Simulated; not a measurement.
**Run report: Pt, single-point calculation**

Pt (Fm-3m, 1 atom in the cell), computed with DFT, LDA, plane waves, PAW, no spin polarisation.

The structure derives from an entry of the Crystallography Open Database.

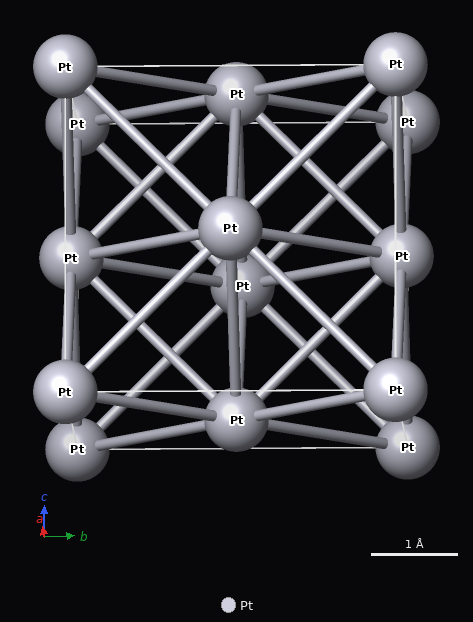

Figure 1. The structure (ball-and-stick view of the cell 4 times as large as that of the calculation, set on its symmetry axes, seen at an oblique angle).

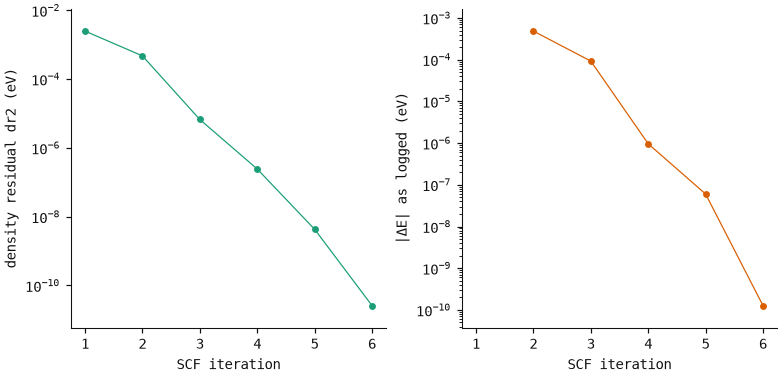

Figure 2. Convergence of the self-consistent field: density residual dr2 and size of the energy change against the SCF iteration. The residual falls at every step.

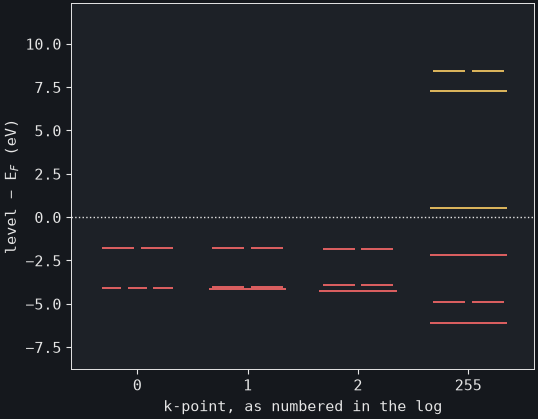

Figure 3. Kohn–Sham levels near the Fermi level (dotted) at the few k-points that the log prints; levels within 0.02 eV of each other stand side by side. The system is metallic on the full mesh.

The input and output of the run follow.

## The input
```yaml
crystal:
  lattice:
    - [0.0, 1.9355575024, 1.9355575024]
    - [1.9355575024, 0.0, 1.9355575024]
    - [1.9355575024, 1.9355575024, 0.0]
  atoms:
    - { symbol: Pt, position: [0.0, 0.0, 0.0] }
basis:
  ecutwfc: 420
  precision: f64
kpoints:
  mp_grid: { grid: [20, 20, 20] }
hamiltonian:
  xc: lda
scf:
  occupations: { method: fermi_dirac, width: 0.15 }
  eigensolver: { kind: davidson }
output:
  forces: true
  eigenvalues: true
  stress: true
```

Command:
```bash
dft run input.yaml --threads 1 --pin off --max-ram 3072MiB --backend cpu --events-out ev --progress --plain --runs-dir out
```

## The program's output
```
Engine: dft, x86_64-unknown-linux-gnu
Pseudopotentials: kind: paw
Pseudopotential: Pt, paw, valence charge 18, recommended cutoff 420 eV (normal), Pt.paw
Functional definition: SPW92
  exchange = slater_x
  correlation = pw_c
Crystal: 1 atoms, lattice volume = 14.503 Å³
Basis set: ecut = 420 eV, 283 PW (Γ)
Bands: 13, of which v1, the nominal top of the filled ones, is band 9 counted from 1 (8 counted from 0)
Symmetry: 48 space group operations
Space group: Fm-3m (ITA 225), of the structure as read, at distance tolerance 2.4e-5 Å
k-points: 256 of 8000
Non-local potential: Pt, projectors of the file, l = 0: 3, l = 1: 2, l = 2: 2, l = 3: 1
PAW form: soft (Blöchl's): semilocal exchange-correlation on the pseudo side does not see the compensation charge
PAW frozen core: Pt, regenerated for the run's functional, and the local potential with it (the file was generated under x = pbe(κ = 0.804, μ = 0.2195149727645171), c = pbe(β = 0.06672455060314922))
PAW one-centre angular grid: Pt, 590 points (default); XC on 64 Gauss nodes
Initial density: superposition of atomic densities (neutral atoms: chi_scale 0, normalization atom), corrected by the library's trained network
Initial wavefunctions: pseudopotential atomic-orbital guess
Functional: x = slater, c = lda
SCF iter   1: F=—  HF=-12245.042242 eV  |F-HF|=—  |Δ(HF+E_count)|=         —  Δρ=6.61e-3  dr2=2.49e-3  ethr=1.77e-3  ⟨swp⟩=6.9  Hψ=14153  notcnv=0
preconditioner: auto → none  [metal: Δε(μ)=0.013 eV  Ē_g=14.656 eV  σ=0.150 eV  W_gap=0.02  n_scr=8 (ndim 8)  ℏωp=30.8 eV  f_vac=0.000  D(μ)=1.48/eV (n_scr^D=14)  sad-step TF]
SCF iter   2: F=—  HF=-12245.041758 eV  |F-HF|=—  |Δ(HF+E_count)|=   4.84e-4  Δρ=3.31e-3  dr2=4.73e-4  ethr=1.39e-5  ⟨swp⟩=2.9  Hψ=6368  notcnv=0  defer=2
iter 3 solved again at ethr=3.63e-8 eV; its pass at ethr=2.63e-6 eV (dr2=6.53e-6 eV) is discarded
SCF iter   3: F=—  HF=-12245.041666 eV  |F-HF|=—  |Δ(HF+E_count)|=   9.24e-5  Δρ=3.63e-4  dr2=6.70e-6  ethr=3.63e-8  ⟨swp⟩=3.0  Hψ=12751  notcnv=0
SCF iter   4: F=—  HF=-12245.041667 eV  |F-HF|=—  |Δ(HF+E_count)|=   9.62e-7  Δρ=4.63e-5  dr2=2.43e-7  ethr=3.63e-8  ⟨swp⟩=3.0  Hψ=7143  notcnv=0
iter 5 did not close the SCF: its close was put off for the readings that it lacked (scf_convergence_deferred on its scf_iter line)
SCF iter   5: F=-12245.041667 eV  HF=-12245.041667 eV  |F-HF|=1.66e-9  |Δ(HF+E_count)|=   6.01e-8  Δρ=7.49e-6  dr2=4.30e-9  ethr=1.35e-9  ⟨swp⟩=2.9  Hψ=6151  notcnv=0  defer=1
SCF iter   6: F=-12245.041667 eV  HF=-12245.041667 eV  |F-HF|=0.00e0  |Δ(HF+E_count)|=  1.27e-10  Δρ=5.85e-7  dr2=2.60e-11  ethr=2.39e-11  ⟨swp⟩=3.0  Hψ=7802  notcnv=0
SCF 1 converged in 6 iterations: F = -12245.041667 eV  dr2 = 2.60e-11
  Residual-converged pass: ⟨swp⟩=2.0  Hψ=3948  notcnv=0  max |occ|·‖R‖ = 6.6e-6 eV (tolerance 6.7e-6 eV)  dr2=2.50e-11  dr2_onsite=1.40e-11  max |Δocc| = 8.7e-11
  greatest PAW one-centre occupation: 1.000 electrons in one spin orbital (limit 2), on the Pt atom at site 0 (counted from 0), in its partial waves of l = 0
SCF converged after 6 iterations
Free energy (F): -12245.041667 eV
Harris-Foulkes:  -12245.041667 eV  (|F-HF|=0.00e0)
Internal energy: -12244.937169 eV  (E = F + TS)
E sigma→0 (E₀):  -12244.989418 eV
Entropy (-TS):   -0.104497 eV (-104.497 meV/atom)
Fermi energy:    24.304291 eV
--- Per-component energies (eV) ---
  E_band       = -116.524979
  E_kinetic    = 640.136009
  E_local      = -1416.503840  (includes V_loc(G=0)·N_el)
  E_nonlocal   = 206.917717
  E_hartree    = 525.878698
  E_xc         = -261.213865
  E_vxc        = -303.814599  (∫ρ·V_xc dr)
  E_paw        = -9177.767763  (= ΣΔE_a)
  E_vpaw       = -295.017580  (= ΣTr[D̂ρ^β])
  E_aug_tail   = 0.000155  (compensation charges beyond the density's cutoff)
  E_ewald      = -2762.848149
  E_core_change = 0.463869  (= ΣΔE_core)
  E_smearing   = -0.104497  (= −TS)
  E_closure    = 0.000000  (closes the sum)
  Σ components = -12245.041667   (vs F -12245.041667, Δ=0.00e0)
--- Forces (eV/Å), atoms counted from 1 ---
  atom   1  Pt    -0.00000000     0.00000000     0.00000000
  max |Σ_I F_I| component: 4.52e-32 eV/Å
--- Stress (GPa, compression-positive) ---
        6.454444      -0.000000       0.000000
        0.000000       6.454444       0.000000
       -0.000000       0.000000       6.454444
  P = ⅓ Tr σ = 6.4544 GPa (64.544 kbar)
--- Band table (eV; the first three rows and the last of 256) ---
  k-point 0: bands = ["-74.4991", "-28.3600", "-28.3600", "-28.3600", "13.5345", "20.2085", "20.2085", "20.2085", "22.5417", "22.5417", "38.8038", "43.9044", "43.9044"]
  k-point 1: bands = ["-74.4982", "-28.3738", "-28.3619", "-28.3619", "13.6402", "20.1594", "20.2518", "20.2518", "22.5162", "22.5162", "38.9721", "43.3565", "44.0684"]
  k-point 2: bands = ["-74.4953", "-28.4138", "-28.3676", "-28.3676", "13.9490", "20.0293", "20.3688", "20.3688", "22.4570", "22.4570", "39.4424", "42.1570", "44.5489"]
  k-point 255: bands = ["-74.4455", "-28.7249", "-28.7249", "-28.5709", "18.2209", "19.4004", "19.4004", "22.1153", "24.8216", "31.5712", "32.7325", "32.7325", "36.6908"]
```

## Results in brief

```tsv
quantity	value
outcome	converged
space group (tolerance 0.01 Å)	Fm-3m (225)
electrons treated	18
free energy	−12245.0417 eV
Fermi energy	24.304 eV
gap on the k-point mesh	none (metallic)
pressure	6.45 GPa
largest force (length of the vector)	under 0.001 eV/Å
hardware	1 thread of Intel Xeon @ 2.70GHz, 189 GiB of memory available, shared host
wall time	5.3 s
peak memory	0.32 GiB
```

Settings chosen away from the usual ones: scf.eigensolver.kind set to davidson; basis.precision set to f64. Results for this metal are sensitive to the k-point mesh. Spin–orbit coupling is left out, which matters for Pt. The cell is under a pressure of 6.5 GPa at this level, so it is not at its equilibrium volume.
